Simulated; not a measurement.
# KCl: density of states around the gap, and what it means for S

Sylvite (KCl) in the cubic space group Fm3̄m, with a = 6.293 Å. Bands from Quantum ESPRESSO (PBEsol, 16 × 16 × 16 k-points) were interpolated to a fine mesh. The curves assume rigid bands and one relaxation time τ for all carriers.

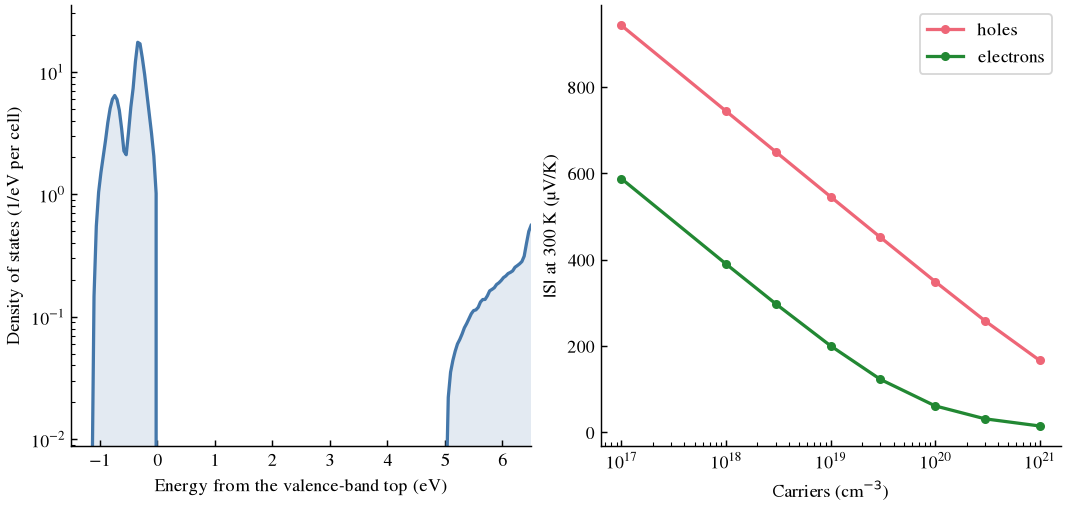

The computed gap is 5.03 eV; gaps from PBEsol are as a rule too small. Within 0.3 eV of the edges of the gap the cell has 1.9 states below and 0.015 above, both spins counted. Where an edge holds more states, the same number of carriers leaves the Fermi level further out of the band, so |S| is larger for holes: 349 against 61 µV/K for electrons at 10²⁰ cm⁻³. A crystal with so wide a gap can hardly be doped like this; the curves show what its bands alone would give.

Wall times in the study that this comes from, which may hold more runs than are used here (KCl, 2 atoms), on shared hosts:

| program | run | level | k-mesh | cutoff | dense mesh | hardware | runs | wall time |
| --- | --- | --- | --- | --- | --- | --- | --- | --- |
| Quantum ESPRESSO's pw.x | SCF | PBEsol | 6×6×6 | 74 Ry | – | 4 MPI ranks of AMD EPYC 7R32 (Zen 2) | 8 | 4.4 to 10 s each |
| Quantum ESPRESSO's pw.x | states at fixed density | PBEsol | 18×18×18 | 74 Ry | 18×18×18 | 4 MPI ranks of AMD EPYC 7R32 (Zen 2) | 1 | 44 s |
| Quantum ESPRESSO's pw.x | bands at fixed density | PBEsol | – | 74 Ry | – | 4 MPI ranks of AMD EPYC 7R32 (Zen 2) | 7 | 1.8 to 22 s each |
| Quantum ESPRESSO's ph.x | phonons by linear response | PBEsol | 6×6×6 | 74 Ry | – | 4 MPI ranks of AMD EPYC 7R32 (Zen 2) | 1 | 65 s |
| Quantum ESPRESSO's dynmat.x | zone-centre modes, IR and Raman | PBEsol | 6×6×6 | 74 Ry | – | 1 thread of AMD EPYC 7R32 (Zen 2) | 2 | 0.6 s each |
| Quantum ESPRESSO's pw.x | SCF | PBEsol, spin-orbit | 6×6×6 | 74 Ry | – | 4 MPI ranks of AMD EPYC 7R32 (Zen 2) | 1 | 14 s |
| Quantum ESPRESSO's pw.x | states at fixed density | PBEsol, spin-orbit | 14×14×14 | 74 Ry | 14×14×14 | 4 MPI ranks of AMD EPYC 7R32 (Zen 2) | 1 | 1.8 min |
| Quantum ESPRESSO's pw.x | bands at fixed density | PBEsol, spin-orbit | – | 74 Ry | – | 4 MPI ranks of AMD EPYC 7R32 (Zen 2) | 1 | 1.8 min |
| Quantum ESPRESSO's pw.x | SCF | PBEsol | 6×6×6 | 40 Ry | – | 4 MPI ranks of AMD EPYC 7R32 (Zen 2) | 1 | 5.9 s |
| Quantum ESPRESSO's pw.x | states at fixed density | PBEsol | 16×16×16 | 40 Ry | 16×16×16 | 4 MPI ranks of AMD EPYC 7R32 (Zen 2) | 1 | 24 s |
| Quantum ESPRESSO's pw.x | bands at fixed density | PBEsol | – | 40 Ry | – | 4 MPI ranks of AMD EPYC 7R32 (Zen 2) | 1 | 12 s |

Each time is that of one step. Some steps read the files of earlier runs, which need not all be listed here.

[This study's Quantum ESPRESSO runs used version 7.5.]
